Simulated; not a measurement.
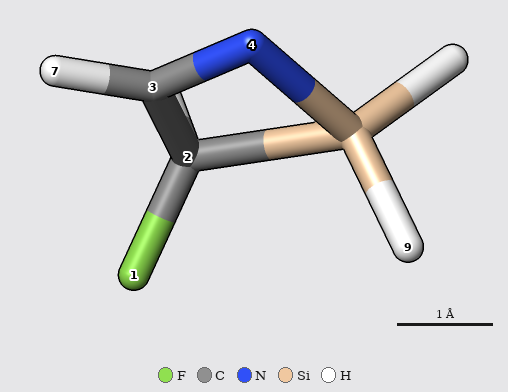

Figure 1. The structure as given in the input (stick view, seen at a tilt; atoms are numbered from 1 in the order of the input). Bond lengths as drawn: C–C 1.51 Å, C–F 1.38 Å, C–H 1.10 Å, C–N 1.28 Å, C–Si 1.91 Å, H–Si 1.48 to 1.49 Å and N–Si 1.79 Å.

## Run report: C2H4FNSi, molecular dynamics (part 1 of 2)

C2H4FNSi, SMILES FC1C=N[SiH2]1, computed with RKS BLYP-d4/def2-SVP.

The geometry comes from this level: PBE0-D4/def2-TZVP. Figures and captions count atoms from 1; the log counts them from 0 in places.

## The program's output
```
Functional definition: BLYP
  name "BLYP"
  cite "Becke, Phys. Rev. A 38, 3098 (1988) doi:10.1103/PhysRevA.38.3098"
  cite "Lee, Yang & Parr, Phys. Rev. B 37, 785 (1988) doi:10.1103/PhysRevB.37.785"
  parameter beta = 0.0042
  parameter a = 0.04918
  parameter b = 0.132
  parameter c = 0.2533
  parameter d = 0.349
  exchange = b88_x(beta = beta)
  correlation = lyp_c(a = a, b = b, c = c, d = d)
1064 factors; their error is unknown
mean field evaluation 1: about -14205.4305 eV, gradient 5.6e1 eV
mean field evaluation 2: about -14176.7380 eV, gradient 1.1e2 eV
mean field evaluation 4: about -14212.3067 eV, gradient 1.7e1 eV
mean field evaluation 8: about -14212.9596 eV, gradient 3.0e-1 eV
mean field evaluation 16: about -14212.8772 eV, gradient 7.7e-4 eV
mean field -14212.87719800 eV, -522.3136031922 hartree, gradient 3.4e-5 eV, S^2 0.000000; 0 other end points of the search recorded, 0 dependent functions left out
the calculation of the forces begins
reference -14212.87749090 eV, -522.3136139561 hartree; 23, 23 occupied and 71, 71 virtual orbitals, 1064 factors
md step     0: t =     0.00 fs  T =   300.0 K  F+E_penalty+E_count = -14213.29450064 eV  E_kin = 0.271446 eV  conserved = -14213.02305465 eV  (31 SCF iters)
these checks for a lower state are left out or cut short: starts, cluster_reference, orbital_swaps, neighbouring_geometries, increment
1064 factors; their error is unknown
mean field -14212.86675553 eV, -522.3132194385 hartree, gradient 2.1e-5 eV, S^2 0.000000; 0 other end points of the search recorded, 0 dependent functions left out
the calculation of the forces begins
reference -14212.86704824 eV, -522.3132301954 hartree; 23, 23 occupied and 71, 71 virtual orbitals, 1064 factors
md step     1: t =     0.50 fs  T =   288.6 K  F+E_penalty+E_count = -14213.28416572 eV  E_kin = 0.261111 eV  conserved = -14213.02305518 eV  (31 SCF iters, 3 dispersion substeps)
[... from here on the SCF iterations and repeated set-up lines of each step are left out, up to the last step ...]
md step     2: t =     1.00 fs  T =   273.6 K  F+E_penalty+E_count = -14213.27057231 eV  E_kin = 0.247525 eV  conserved = -14213.02304822 eV  (31 SCF iters, 3 dispersion substeps)
md step     3: t =     1.50 fs  T =   255.2 K  F+E_penalty+E_count = -14213.25393671 eV  E_kin = 0.230923 eV  conserved = -14213.02301562 eV  (32 SCF iters, 3 dispersion substeps)
md step     4: t =     2.00 fs  T =   234.2 K  F+E_penalty+E_count = -14213.23486210 eV  E_kin = 0.211920 eV  conserved = -14213.02294739 eV  (31 SCF iters, 3 dispersion substeps)
md step     5: t =     2.50 fs  T =   211.8 K  F+E_penalty+E_count = -14213.21448728 eV  E_kin = 0.191651 eV  conserved = -14213.02284646 eV  (32 SCF iters, 3 dispersion substeps)
md step     6: t =     3.00 fs  T =   189.8 K  F+E_penalty+E_count = -14213.19443840 eV  E_kin = 0.171727 eV  conserved = -14213.02272898 eV  (32 SCF iters, 3 dispersion substeps)
md step     7: t =     3.50 fs  T =   170.2 K  F+E_penalty+E_count = -14213.17658809 eV  E_kin = 0.153997 eV  conserved = -14213.02261818 eV  (32 SCF iters, 3 dispersion substeps)
md step     8: t =     4.00 fs  T =   155.0 K  F+E_penalty+E_count = -14213.16270120 eV  E_kin = 0.140204 eV  conserved = -14213.02253627 eV  (32 SCF iters, 3 dispersion substeps)
md step     9: t =     4.50 fs  T =   145.5 K  F+E_penalty+E_count = -14213.15407688 eV  E_kin = 0.131629 eV  conserved = -14213.02250115 eV  (31 SCF iters, 3 dispersion substeps)
md step    10: t =     5.00 fs  T =   142.4 K  F+E_penalty+E_count = -14213.15127186 eV  E_kin = 0.128821 eV  conserved = -14213.02252085 eV  (32 SCF iters, 3 dispersion substeps)
md step    11: t =     5.50 fs  T =   145.3 K  F+E_penalty+E_count = -14213.15397100 eV  E_kin = 0.131468 eV  conserved = -14213.02259300 eV  (32 SCF iters, 3 dispersion substeps)
md step    12: t =     6.00 fs  T =   153.0 K  F+E_penalty+E_count = -14213.16102067 eV  E_kin = 0.138430 eV  conserved = -14213.02270559 eV  (32 SCF iters, 3 dispersion substeps)
md step    13: t =     6.50 fs  T =   163.5 K  F+E_penalty+E_count = -14213.17061495 eV  E_kin = 0.147919 eV  conserved = -14213.02283975 eV  (31 SCF iters, 3 dispersion substeps)
md step    14: t =     7.00 fs  T =   174.4 K  F+E_penalty+E_count = -14213.18060077 eV  E_kin = 0.157808 eV  conserved = -14213.02297186 eV  (31 SCF iters, 3 dispersion substeps)
md step    15: t =     7.50 fs  T =   183.5 K  F+E_penalty+E_count = -14213.18885827 eV  E_kin = 0.166002 eV  conserved = -14213.02307600 eV  (31 SCF iters, 3 dispersion substeps)
md step    16: t =     8.00 fs  T =   188.8 K  F+E_penalty+E_count = -14213.19370112 eV  E_kin = 0.170835 eV  conserved = -14213.02313127 eV  (31 SCF iters, 3 dispersion substeps)
md step    17: t =     8.50 fs  T =   189.4 K  F+E_penalty+E_count = -14213.19421139 eV  E_kin = 0.171400 eV  conserved = -14213.02312505 eV  (32 SCF iters, 3 dispersion substeps)
md step    18: t =     9.00 fs  T =   185.4 K  F+E_penalty+E_count = -14213.19043022 eV  E_kin = 0.167736 eV  conserved = -14213.02306062 eV  (32 SCF iters, 3 dispersion substeps)
md step    19: t =     9.50 fs  T =   177.7 K  F+E_penalty+E_count = -14213.18331745 eV  E_kin = 0.160782 eV  conserved = -14213.02295561 eV  (31 SCF iters, 3 dispersion substeps)
md step    20: t =    10.00 fs  T =   168.1 K  F+E_penalty+E_count = -14213.17446974 eV  E_kin = 0.152104 eV  conserved = -14213.02283968 eV  (32 SCF iters, 3 dispersion substeps)
md step    21: t =    10.50 fs  T =   158.5 K  F+E_penalty+E_count = -14213.16565834 eV  E_kin = 0.143442 eV  conserved = -14213.02274440 eV  (32 SCF iters, 3 dispersion substeps)
md step    22: t =    11.00 fs  T =   150.6 K  F+E_penalty+E_count = -14213.15834111 eV  E_kin = 0.136232 eV  conserved = -14213.02269189 eV  (32 SCF iters, 3 dispersion substeps)
md step    23: t =    11.50 fs  T =   145.1 K  F+E_penalty+E_count = -14213.15332285 eV  E_kin = 0.131275 eV  conserved = -14213.02268688 eV  (32 SCF iters, 3 dispersion substeps)
md step    24: t =    12.00 fs  T =   142.2 K  F+E_penalty+E_count = -14213.15067854 eV  E_kin = 0.128658 eV  conserved = -14213.02271701 eV  (32 SCF iters, 3 dispersion substeps)
md step    25: t =    12.50 fs  T =   141.4 K  F+E_penalty+E_count = -14213.14993656 eV  E_kin = 0.127933 eV  conserved = -14213.02276030 eV  (32 SCF iters, 3 dispersion substeps)
md step    26: t =    13.00 fs  T =   142.0 K  F+E_penalty+E_count = -14213.15041556 eV  E_kin = 0.128442 eV  conserved = -14213.02279448 eV  (32 SCF iters, 3 dispersion substeps)
md step    27: t =    13.50 fs  T =   143.3 K  F+E_penalty+E_count = -14213.15156969 eV  E_kin = 0.129654 eV  conserved = -14213.02280421 eV  (32 SCF iters, 3 dispersion substeps)
md step    28: t =    14.00 fs  T =   145.2 K  F+E_penalty+E_count = -14213.15322533 eV  E_kin = 0.131399 eV  conserved = -14213.02278642 eV  (32 SCF iters, 3 dispersion substeps)
md step    29: t =    14.50 fs  T =   148.0 K  F+E_penalty+E_count = -14213.15564533 eV  E_kin = 0.133935 eV  conserved = -14213.02274649 eV  (32 SCF iters, 3 dispersion substeps)
md step    30: t =    15.00 fs  T =   152.4 K  F+E_penalty+E_count = -14213.15943898 eV  E_kin = 0.137859 eV  conserved = -14213.02269818 eV  (32 SCF iters, 3 dispersion substeps)
md step    31: t =    15.50 fs  T =   159.0 K  F+E_penalty+E_count = -14213.16535487 eV  E_kin = 0.143904 eV  conserved = -14213.02265712 eV  (32 SCF iters, 3 dispersion substeps)
md step    32: t =    16.00 fs  T =   168.8 K  F+E_penalty+E_count = -14213.17403004 eV  E_kin = 0.152695 eV  conserved = -14213.02263830 eV  (32 SCF iters, 3 dispersion substeps)
md step    33: t =    16.50 fs  T =   181.8 K  F+E_penalty+E_count = -14213.18575122 eV  E_kin = 0.164509 eV  conserved = -14213.02265266 eV  (32 SCF iters, 3 dispersion substeps)
md step    34: t =    17.00 fs  T =   197.9 K  F+E_penalty+E_count = -14213.20027955 eV  E_kin = 0.179103 eV  conserved = -14213.02270542 eV  (32 SCF iters, 3 dispersion substeps)
md step    35: t =    17.50 fs  T =   216.2 K  F+E_penalty+E_count = -14213.21677218 eV  E_kin = 0.195641 eV  conserved = -14213.02279390 eV  (32 SCF iters, 3 dispersion substeps)
md step    36: t =    18.00 fs  T =   235.1 K  F+E_penalty+E_count = -14213.23382632 eV  E_kin = 0.212729 eV  conserved = -14213.02290745 eV  (32 SCF iters, 3 dispersion substeps)
md step    37: t =    18.50 fs  T =   252.6 K  F+E_penalty+E_count = -14213.24965192 eV  E_kin = 0.228596 eV  conserved = -14213.02302883 eV  (32 SCF iters, 3 dispersion substeps)
md step    38: t =    19.00 fs  T =   266.8 K  F+E_penalty+E_count = -14213.26235506 eV  E_kin = 0.241369 eV  conserved = -14213.02313469 eV  (33 SCF iters, 3 dispersion substeps)
md step    39: t =    19.50 fs  T =   275.7 K  F+E_penalty+E_count = -14213.27029269 eV  E_kin = 0.249422 eV  conserved = -14213.02320394 eV  (31 SCF iters, 3 dispersion substeps)
md step    40: t =    20.00 fs  T =   278.2 K  F+E_penalty+E_count = -14213.27240621 eV  E_kin = 0.251707 eV  conserved = -14213.02322219 eV  (32 SCF iters, 3 dispersion substeps)
md step    41: t =    20.50 fs  T =   274.1 K  F+E_penalty+E_count = -14213.26844138 eV  E_kin = 0.247966 eV  conserved = -14213.02318809 eV  (32 SCF iters, 3 dispersion substeps)
md step    42: t =    21.00 fs  T =   263.9 K  F+E_penalty+E_count = -14213.25896766 eV  E_kin = 0.238753 eV  conserved = -14213.02311427 eV  (33 SCF iters, 3 dispersion substeps)
md step    43: t =    21.50 fs  T =   248.9 K  F+E_penalty+E_count = -14213.24518072 eV  E_kin = 0.225237 eV  conserved = -14213.02302283 eV  (33 SCF iters, 3 dispersion substeps)
md step    44: t =    22.00 fs  T =   230.8 K  F+E_penalty+E_count = -14213.22855998 eV  E_kin = 0.208872 eV  conserved = -14213.02293677 eV  (32 SCF iters, 3 dispersion substeps)
md step    45: t =    22.50 fs  T =   211.2 K  F+E_penalty+E_count = -14213.21051611 eV  E_kin = 0.191055 eV  conserved = -14213.02286909 eV  (32 SCF iters, 3 dispersion substeps)
md step    46: t =    23.00 fs  T =   191.1 K  F+E_penalty+E_count = -14213.19217064 eV  E_kin = 0.172904 eV  conserved = -14213.02282189 eV  (32 SCF iters, 3 dispersion substeps)
md step    47: t =    23.50 fs  T =   171.6 K  F+E_penalty+E_count = -14213.17431876 eV  E_kin = 0.155224 eV  conserved = -14213.02278646 eV  (32 SCF iters, 3 dispersion substeps)
md step    48: t =    24.00 fs  T =   153.2 K  F+E_penalty+E_count = -14213.15755151 eV  E_kin = 0.138616 eV  conserved = -14213.02275219 eV  (32 SCF iters, 3 dispersion substeps)
md step    49: t =    24.50 fs  T =   136.7 K  F+E_penalty+E_count = -14213.14242873 eV  E_kin = 0.123650 eV  conserved = -14213.02271007 eV  (34 SCF iters, 3 dispersion substeps)
these checks for a lower state are left out or cut short: starts, cluster_reference, orbital_swaps, neighbouring_geometries, increment
1064 factors; their error is unknown
mean field -14212.71610079 eV, -522.3076829792 hartree, gradient 1.2e-5 eV, S^2 0.000000; 0 other end points of the search recorded, 0 dependent functions left out
the calculation of the forces begins
reference -14212.71639618 eV, -522.3076938344 hartree; 23, 23 occupied and 71, 71 virtual orbitals, 1064 factors
1064 factors; their error is unknown
mean field evaluation 416: about -14212.8000 eV, gradient 2.9e-1 eV
mean field -14212.71610079 eV, -522.3076829792 hartree, gradient 2.3e-5 eV, S^2 0.000000; 1 other end points of the search recorded, 0 dependent functions left out
the calculation of the forces begins
reference -14212.71639618 eV, -522.3076938343 hartree; 23, 23 occupied and 71, 71 virtual orbitals, 1064 factors
md step    50: t =    25.00 fs  T =   122.7 K  F+E_penalty+E_count = -14213.12961195 eV  E_kin = 0.110990 eV  conserved = -14213.02265936 eV  (30 SCF iters, 3 dispersion substeps)
```

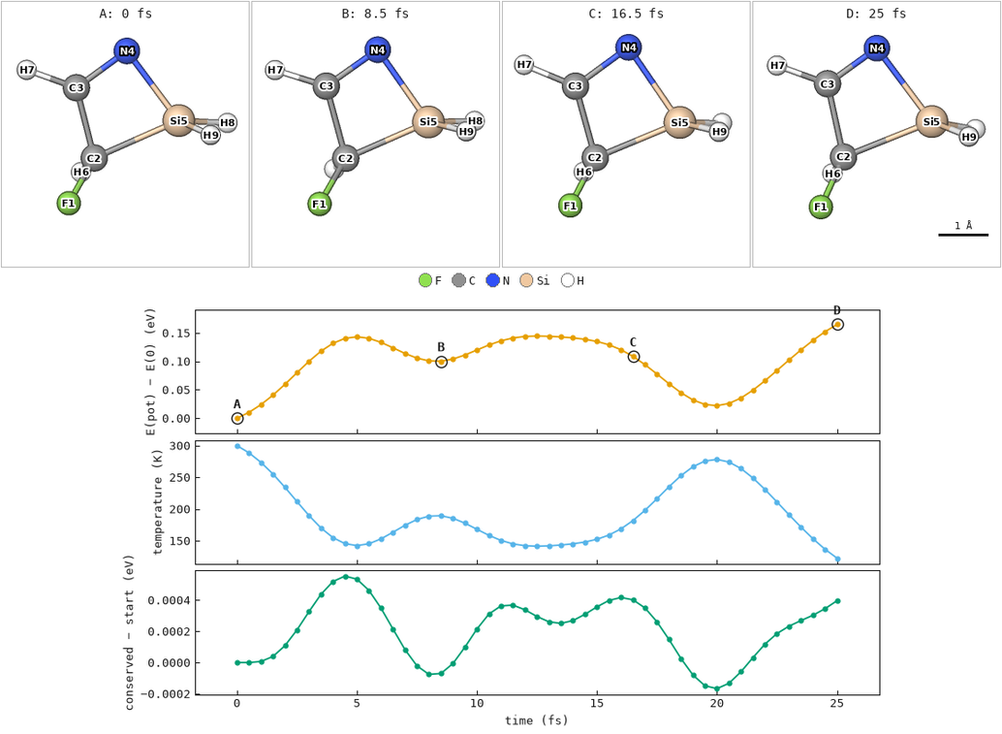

Figure 2. Frames of the molecular dynamics (ball-and-stick, seen on its broad side) above the curves, on which the letters mark them. The trajectory kept here has 51 frames over 25 fs. The temperature starts at 300 K, ranges from 123 to 300 K and averages 196 K over the second half. The potential energy ends 0.165 eV above its first value. The conserved quantity stays within 0.00072 eV. After an unweighted best fit of the last frame on the first, the root-mean-square displacement is 0.09 Å.

```
Total energy: -14213.12990734 eV, -522.3228900892 hartree
Atom 0 at    -1.599417     1.089605     0.820888 Å, force     0.588226    -0.078644     0.436630 eV/Å
Atom 1 at    -0.474026     0.765826     0.050588 Å, force    -0.448784    -0.561299    -0.648044 eV/Å
Atom 2 at     0.949871     0.536669     0.624200 Å, force    -1.747702     2.737194     2.067471 eV/Å
Atom 3 at     1.451292    -0.561191     0.297714 Å, force     0.672581    -2.939971    -1.377653 eV/Å
Atom 4 at    -0.152054    -1.081838    -0.547649 Å, force     0.367319     0.693551    -0.438376 eV/Å
Atom 5 at    -0.466857     1.502637    -0.771865 Å, force     0.244112     0.175913    -0.289604 eV/Å
Atom 6 at     1.424081     1.231584     1.367098 Å, force     0.120696     0.124832    -0.311163 eV/Å
Atom 7 at    -0.109050    -1.266366    -2.065725 Å, force     0.084199    -0.151215     0.452119 eV/Å
Atom 8 at    -0.919659    -2.188670     0.099340 Å, force     0.119353    -0.000361     0.108620 eV/Å
Dipole moment:    -0.114583     0.020635    -0.196284 e Å
```

## Trajectory as extended XYZ (Å, eV, eV/Å), 23 of the 51 frames kept, from step=0 to step=50
```
9
Properties=species:S:1:pos:R:3:forces:R:3 step=0 time_fs=0.0 energy=-14213.29450 temperature=300.0
F    -1.5267    1.0767    0.8404   -0.5616   0.1421   0.4204
C    -0.4945    0.7449   -0.0082   -0.1720   0.0616   0.0895
C     0.8533    0.5314    0.6497   -0.1475   0.6507   0.1876
N     1.3908   -0.5708    0.2748    1.1687  -0.8866   0.0322
Si   -0.1232   -1.0552   -0.5401   -0.5151  -0.5566  -0.5252
H    -0.4378    1.5017   -0.7981    0.0757   0.4142  -0.4980
H     1.3316    1.2393    1.3373    0.2465   0.4362   0.4101
H    -0.0305   -1.4220   -1.9782    0.0194  -0.0895  -0.2478
H    -0.8745   -2.0921    0.2052   -0.1142  -0.1720   0.1312
9
Properties=species:S:1:pos:R:3:forces:R:3 step=2 time_fs=1.0 energy=-14213.27057 temperature=273.6
F    -1.5271    1.0760    0.8384   -0.5695   0.1706   0.3845
C    -0.4961    0.7405   -0.0087   -0.0795   0.1040   0.1767
C     0.8592    0.5216    0.6523   -0.5570   1.7385   0.3977
N     1.3896   -0.5660    0.2742    1.5674  -1.6458  -0.1499
Si   -0.1252   -1.0515   -0.5384   -0.5556  -0.7784  -0.3913
H    -0.4279    1.4919   -0.8053    0.0438   0.4048  -0.4248
H     1.3373    1.2653    1.3163    0.1837   0.1817   0.3044
H    -0.0208   -1.4092   -1.9713    0.0192  -0.1155  -0.3629
H    -0.8681   -2.1102    0.2007   -0.0525  -0.0600   0.0656
9
Properties=species:S:1:pos:R:3:forces:R:3 step=5 time_fs=2.5 energy=-14213.21449 temperature=211.8
F    -1.5284    1.0752    0.8358   -0.5602   0.2079   0.3092
C    -0.4986    0.7342   -0.0091    0.0566   0.3865   0.0992
C     0.8672    0.5099    0.6567   -0.9618   3.2066   0.7125
N     1.3898   -0.5611    0.2730    2.0077  -2.5309  -0.3725
Si   -0.1287   -1.0464   -0.5361   -0.5726  -1.1368  -0.2806
H    -0.4124    1.4839   -0.8231   -0.0316   0.1793  -0.0879
H     1.3489    1.3066    1.2899    0.0140  -0.3138   0.0774
H    -0.0059   -1.3922   -1.9676    0.0072  -0.1232  -0.4168
H    -0.8594   -2.1381    0.1948    0.0407   0.1244  -0.0406
9
Properties=species:S:1:pos:R:3:forces:R:3 step=7 time_fs=3.5 energy=-14213.17659 temperature=170.2
F    -1.5296    1.0747    0.8342   -0.5468   0.2282   0.2531
C    -0.5003    0.7303   -0.0092    0.1499   0.6228   0.0037
C     0.8717    0.5051    0.6604   -1.0871   3.7783   0.7656
N     1.3917   -0.5599    0.2719    2.1144  -2.7926  -0.4298
Si   -0.1312   -1.0435   -0.5347   -0.5309  -1.3609  -0.2942
H    -0.4023    1.4811   -0.8365   -0.0935  -0.0136   0.1810
H     1.3570    1.3310    1.2735   -0.0775  -0.5863  -0.0182
H     0.0041   -1.3823   -1.9700   -0.0125  -0.1064  -0.3628
H    -0.8532   -2.1554    0.1906    0.0840   0.2307  -0.0983
9
Properties=species:S:1:pos:R:3:forces:R:3 step=9 time_fs=4.5 energy=-14213.15408 temperature=145.5
F    -1.5310    1.0744    0.8328   -0.5329   0.2447   0.1986
C    -0.5018    0.7269   -0.0094    0.2434   0.8191  -0.0498
C     0.8752    0.5033    0.6647   -1.0924   3.8776   0.6293
N     1.3949   -0.5607    0.2706    2.0328  -2.7173  -0.3837
Si   -0.1340   -1.0411   -0.5334   -0.4367  -1.5481  -0.3732
H    -0.3932    1.4781   -0.8482   -0.1543  -0.1640   0.3987
H     1.3644    1.3499    1.2571   -0.1199  -0.7426  -0.0346
H     0.0140   -1.3734   -1.9759   -0.0424  -0.0763  -0.2498
H    -0.8462   -2.1705    0.1854    0.1023   0.3068  -0.1355
```

The run behind this (9 atoms in its input) needed 55 s on 2 threads of AMD EPYC 7B13. Launch command: `dft run in.yaml --threads 2 --pin off --events-out ev --progress --plain --max-ram 4352MiB`. The host was shared, and the program was a development build.
